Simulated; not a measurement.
# Band structures of GaSe and InSe

GaSe and InSe in single layers of one structure, both from a PBE calculation with spin–orbit coupling by the program. They differ in one element alone, Ga and In, which stand in one column of the periodic table. Each panel has its zero at its own valence-band top.

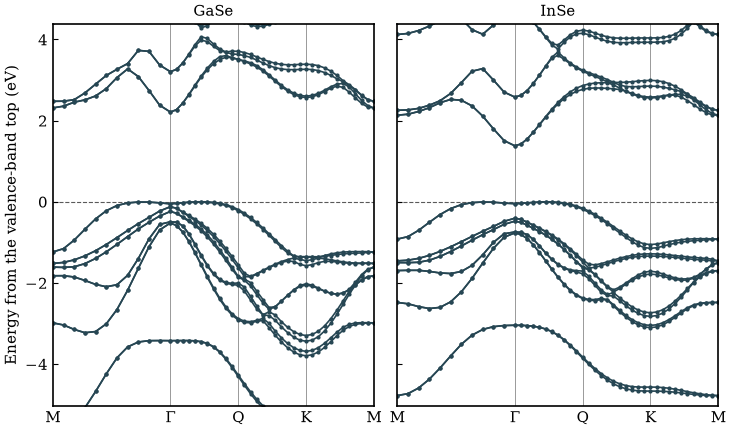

```
compound  a (Å)  gap on the path (eV)      kind                                     valence top  conduction bottom
    GaSe   3.74                  2.21  indirect  between Γ and Q (about 45 % of the way from Γ)                  Γ
    InSe   4.08                  1.38  indirect  between Γ and Q (about 45 % of the way from Γ)                  Γ
```

From GaSe to InSe the gap falls, from 2.21 to 1.38 eV. Both gaps are indirect on this path. Spin–orbit coupling is included.

Run times and hardware (SCF, fields at the nuclei and bands, PBE, spin-orbit, 4 atoms, k-mesh 12×12×1), all on 4 threads of Arm Neoverse V2, shared host:

| formula | cutoff | wall time |
| --- | --- | --- |
| GaSe | 650 eV | 2.8 min |
| InSe | 420 eV | 1.9 min |
